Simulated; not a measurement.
# Single-point calculation, with input and output: TaN

System: TaN (2 atoms in the cell).
Method: DFT, PBE, plane waves, PAW, no spin polarisation.

The structure derives from an entry of the Crystallography Open Database. Figures and captions count atoms from 1; the log counts them from 0 in places.

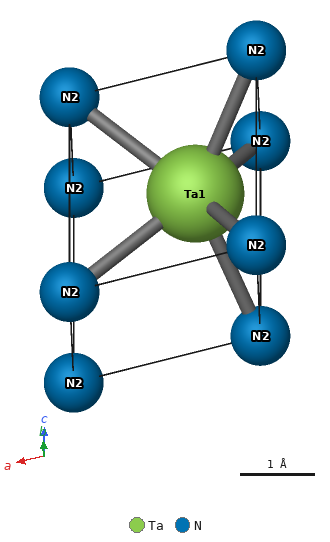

Figure 1. The structure (ball-and-stick view of the cell of the calculation, seen at an oblique angle; atoms are numbered from 1 in the order of the input). Near neighbours in the crystal (not all of them lie inside the picture): Ta has 6 N at 2.24 Å and 8 Ta at 2.90 to 2.95 Å; N has 6 Ta at 2.24 Å.

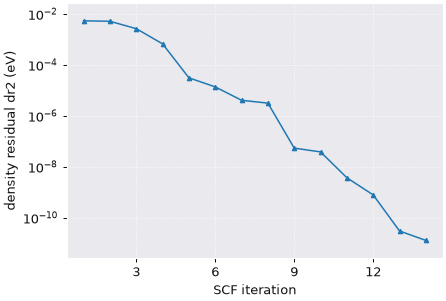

Figure 2. Convergence of the self-consistent field: density residual dr2 against the SCF iteration. The residual falls at every step.

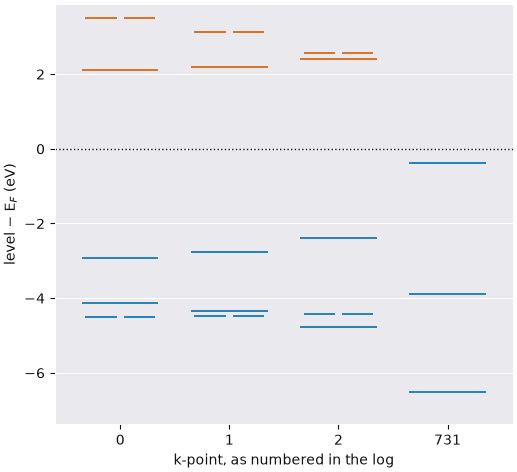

Figure 3. Kohn–Sham levels near the Fermi level (dotted) at the few k-points that the log prints; levels within 0.02 eV of each other stand side by side. The system is metallic on the full mesh.

The input and output of the run follow.

## Input
```yaml
crystal:
  lattice:
    - [2.9501846798, 0.0, 0.0]
    - [-1.4750923399, 2.5549348785, 0.0]
    - [0.0, 0.0, 2.8977716016]
  atoms:
    - { symbol: Ta, position: [0.3333333333, 0.6666666667, 0.5] }
    - { symbol: "N", position: [0.0, 0.0, 0.0] }
kpoints:
  mp_grid: { grid: [24, 24, 22] }
hamiltonian:
  xc: pbe
scf:
  occupations: { method: gaussian, width: 0.15 }
  mixing: { algorithm: anderson, beta: 0.05, ndim: 8 }
output:
  forces: true
  eigenvalues: true
  stress: true
accuracy: high
```

Command:
```bash
dft run input.yaml --threads 1 --pin off --max-ram 2560MiB --backend cpu --events-out ev --progress --plain --runs-dir out
```

## Log
```
Engine: dft, x86_64-unknown-linux-gnu
Pseudopotentials: kind: paw
Pseudopotential: Ta, paw, valence charge 13, recommended cutoff 420 eV (normal), Ta.paw
Pseudopotential: N, paw, valence charge 5, recommended cutoff 420 eV (normal), N.paw
Functional definition: PBE
  parameter kappa = 0.804
  parameter beta = 0.06672455060314922
  exchange = pbe_x(kappa = kappa, mu = beta*pi^2/3)
  correlation = pbe_c(beta = beta)
Crystal: 2 atoms, lattice volume = 21.842 Å³
Basis set: ecut = 420 eV, 405 PW (Γ), exchange–correlation on 48×48×48 points (8 copies of the dense FFT grid, shifted against one another)
Bands: 13, of which v1, the nominal top of the filled ones, is band 9 counted from 1 (8 counted from 0)
Symmetry: 12 space group operations
Space group: P-6m2 (ITA 187), of the structure as read, at distance tolerance 2.8e-5 Å
k-points: 732 of 12672 (time reversal used)
Non-local potential: Ta, projectors of the file, l = 0: 3, l = 1: 2, l = 2: 2, l = 3: 1
Non-local potential: N, projectors of the file, l = 0: 2, l = 1: 2, l = 2: 1
PAW form: soft (Blöchl's): semilocal exchange-correlation on the pseudo side does not see the compensation charge
PAW one-centre angular grid: Ta, 590 points (default); XC on 64 Gauss nodes
PAW one-centre angular grid: N, 110 points (default); XC on 64 Gauss nodes
Initial density: superposition of atomic densities (neutral atoms: chi_scale 0, normalization atom), corrected by the library's trained network
Initial wavefunctions: pseudopotential atomic-orbital guess
Functional: x = pbe(κ = 0.804, μ = 0.2195149727645171), c = pbe(β = 0.06672455060314922)
SCF iter   1: F=—  HF=-10318.527691 eV  |F-HF|=—  |Δ(HF+E_count)|=         —  Δρ=7.73e-3  dr2=5.43e-3  ethr=1.77e-3  ⟨swp⟩=5.2  Hψ=46884  notcnv=0
preconditioner: auto → none  [metal: Δε(μ)=0.013 eV  Ē_g=10.916 eV  σ=0.150 eV  W_gap=0.05  n_scr=8 (ndim 8)  ℏωp=25.1 eV  f_vac=0.000  D(μ)=0.07/eV (n_scr^D=0)  sad-step TF]
SCF iter   2: F=—  HF=-10318.528133 eV  |F-HF|=—  |Δ(HF+E_count)|=   4.42e-4  Δρ=7.52e-3  dr2=5.21e-3  ethr=3.02e-5  ⟨swp⟩=2.0  Hψ=17461  notcnv=0  κ⁻¹=1.0e0(r=1)
SCF iter   3: F=—  HF=-10318.528773 eV  |F-HF|=—  |Δ(HF+E_count)|=   6.39e-4  Δρ=5.42e-3  dr2=2.67e-3  ethr=2.90e-5  ⟨swp⟩=1.0  Hψ=9516  notcnv=0  κ⁻¹=5.4e-3(r=2)
SCF iter   4: F=—  HF=-10318.529519 eV  |F-HF|=—  |Δ(HF+E_count)|=   7.46e-4  Δρ=2.33e-3  dr2=6.76e-4  ethr=1.48e-5  ⟨swp⟩=1.0  Hψ=9538  notcnv=0  κ⁻¹=7.5e-5(r=3)
SCF iter   5: F=—  HF=-10318.529603 eV  |F-HF|=—  |Δ(HF+E_count)|=   8.41e-5  Δρ=5.24e-4  dr2=3.13e-5  ethr=3.75e-6  ⟨swp⟩=2.0  Hψ=12436  notcnv=0  κ⁻¹=6.3e-7(r=4)
SCF iter   6: F=—  HF=-10318.529598 eV  |F-HF|=—  |Δ(HF+E_count)|=   4.80e-6  Δρ=3.61e-4  dr2=1.38e-5  ethr=1.74e-7  ⟨swp⟩=2.3  Hψ=12364  notcnv=0  κ⁻¹=6.8e-7(r=5)
SCF iter   7: F=—  HF=-10318.529598 eV  |F-HF|=—  |Δ(HF+E_count)|=   1.91e-7  Δρ=1.35e-4  dr2=4.11e-6  ethr=7.66e-8  ⟨swp⟩=2.0  Hψ=14864  notcnv=0  κ⁻¹=5.1e-8(r=6)
SCF iter   8: F=—  HF=-10318.529598 eV  |F-HF|=—  |Δ(HF+E_count)|=   2.56e-7  Δρ=1.08e-4  dr2=3.18e-6  ethr=2.28e-8  ⟨swp⟩=1.0  Hψ=9516  notcnv=0  κ⁻¹=4.7e-8(r=7)
iter 9 met the thresholds in force, and the SCF goes on for the forces or the stress (scf.convergence.dr2_threshold)
SCF iter   9: F=-10318.529597 eV  HF=-10318.529597 eV  |F-HF|=2.41e-8  |Δ(HF+E_count)|=   4.78e-7  Δρ=1.66e-5  dr2=5.44e-8  ethr=5.56e-10  ⟨swp⟩=3.8  Hψ=40010  notcnv=0  κ⁻¹=2.9e-9(r=7)
SCF iter  10: F=—  HF=-10318.529597 eV  |F-HF|=—  |Δ(HF+E_count)|=   2.14e-9  Δρ=1.61e-5  dr2=3.86e-8  ethr=3.02e-10  ⟨swp⟩=2.0  Hψ=12549  notcnv=0  κ⁻¹=1.4e-8(r=7)
SCF iter  11: F=—  HF=-10318.529597 eV  |F-HF|=—  |Δ(HF+E_count)|=   1.36e-9  Δρ=4.76e-6  dr2=3.73e-9  ethr=2.15e-10  ⟨swp⟩=2.8  Hψ=15553  notcnv=0  κ⁻¹=2.5e-9(r=7)
SCF iter  12: F=—  HF=-10318.529597 eV  |F-HF|=—  |Δ(HF+E_count)|=  1.71e-10  Δρ=2.51e-6  dr2=7.90e-10  ethr=2.07e-11  ⟨swp⟩=2.1  Hψ=12810  notcnv=0  κ⁻¹=8.3e-8(r=7)
SCF iter  13: F=—  HF=-10318.529597 eV  |F-HF|=—  |Δ(HF+E_count)|=  2.18e-10  Δρ=4.59e-7  dr2=3.03e-11  ethr=4.39e-12  ⟨swp⟩=2.4  Hψ=14081  notcnv=0  κ⁻¹=9.5e-10(r=7)
SCF iter  14: F=-10318.529597 eV  HF=-10318.529597 eV  |F-HF|=5.46e-12  |Δ(HF+E_count)|=  1.82e-12  Δρ=3.60e-7  dr2=1.29e-11  ethr=1.00e-12  ⟨swp⟩=5.7  Hψ=36493  notcnv=0
the search or the solves at the SCF's close seem to have found levels that the self-consistency loop had missed (the run counts 3). By its estimate they hold under 1e-12 electrons; where the run keeps them, the occupations were computed again with them
SCF 1 converged in 14 iterations: F = -10318.529597 eV  dr2 = 1.29e-11
  greatest PAW one-centre occupation: 0.999 electrons in one spin orbital (limit 2), on the Ta atom at site 0 (counted from 0), in its partial waves of l = 0
SCF converged after 14 iterations
Stability not checked: this state was not tested for a lower state beside it, because the mixer in use, unlike msr1, does not test its closes by its own steps (another_mixer; see scf.mixing.algorithm and scf.lower_state_search)
Free energy (F): -10318.529597 eV
Harris-Foulkes:  -10318.529597 eV  (|F-HF|=5.46e-12)
Internal energy: -10318.528828 eV  (E = F + TS)
E sigma→0 (E₀):  -10318.529213 eV
Entropy (-TS):   -0.000769 eV (-0.384 meV/atom)
Fermi energy:    19.943968 eV
--- Per-component energies (eV) ---
  E_band       = -57.078738
  E_kinetic    = 498.774223
  E_local      = -611.972306  (includes V_loc(G=0)·N_el)
  E_nonlocal   = 59.576675
  E_hartree    = 205.647050
  E_xc         = -279.824446
  E_vxc        = -282.203813  (∫ρ·V_xc dr)
  E_paw        = -8524.118366  (= ΣΔE_a)
  E_vpaw       = -132.547773  (= ΣTr[D̂ρ^β])
  E_aug_tail   = 0.000210  (compensation charges beyond the density's cutoff)
  E_ewald      = -1666.611869
  E_smearing   = -0.000769  (= −TS)
  E_closure    = -0.000000  (closes the sum)
  Σ components = -10318.529597   (vs F -10318.529597, Δ=0.00e0)
--- Forces (eV/Å), atoms counted from 1 ---
  atom   1  Ta    -0.00000000     0.00000000     0.00000000
  atom   2  N      0.00000000     0.00000000     0.00000000
  max |Σ_I F_I| component: 3.70e-16 eV/Å
--- Stress (GPa, compression-positive) ---
        0.002139      -0.000000       0.000000
        0.000000       0.002139       0.000000
        0.000000       0.000000       0.008820
  P = ⅓ Tr σ = 0.0044 GPa (0.044 kbar)
--- Band table (eV; the first three rows and the last of 732) ---
  k-point 0: bands = ["-48.5366", "-14.8860", "-14.6287", "-14.6287", "2.2863", "15.4415", "15.4415", "15.8019", "17.0189", "22.0522", "23.4562", "23.4562", "23.8849"]
  k-point 1: bands = ["-48.5357", "-14.9052", "-14.6272", "-14.6272", "2.3280", "15.4585", "15.4585", "15.6081", "17.1818", "22.1319", "23.0754", "23.0754", "24.1924"]
  k-point 2: bands = ["-48.5329", "-14.9607", "-14.6227", "-14.6227", "2.4509", "15.1620", "15.5081", "15.5081", "17.5510", "22.3569", "22.5139", "22.5139", "24.5322"]
  k-point 731: bands = ["-48.4105", "-15.4826", "-15.2180", "-15.1540", "4.2876", "11.8489", "13.4403", "16.0485", "19.5640", "24.2957", "24.8956", "26.5316", "27.3745"]
```

## Summary

| quantity | value |
| --- | --- |
| outcome | converged |
| space group (tolerance 0.01 Å) | P-6m2 (187) |
| electrons treated | 18 |
| free energy | −10318.5296 eV |
| Fermi energy | 19.944 eV |
| gap on the k-point mesh | none (metallic) |
| pressure | 0.00 GPa |
| largest force (length of the vector) | under 0.001 eV/Å |
| hardware | 1 thread of AMD EPYC 7571, 32 GiB of memory available, shared host |
| wall time | 85 s |
| peak memory | 0.58 GiB |

Settings chosen away from the usual ones: accuracy set to high; scf.mixing.algorithm set to anderson; scf.mixing.beta set to 0.05; scf.mixing.ndim set to 8; basis.ecutwfc removed. Spin–orbit coupling is left out, which matters for Ta.
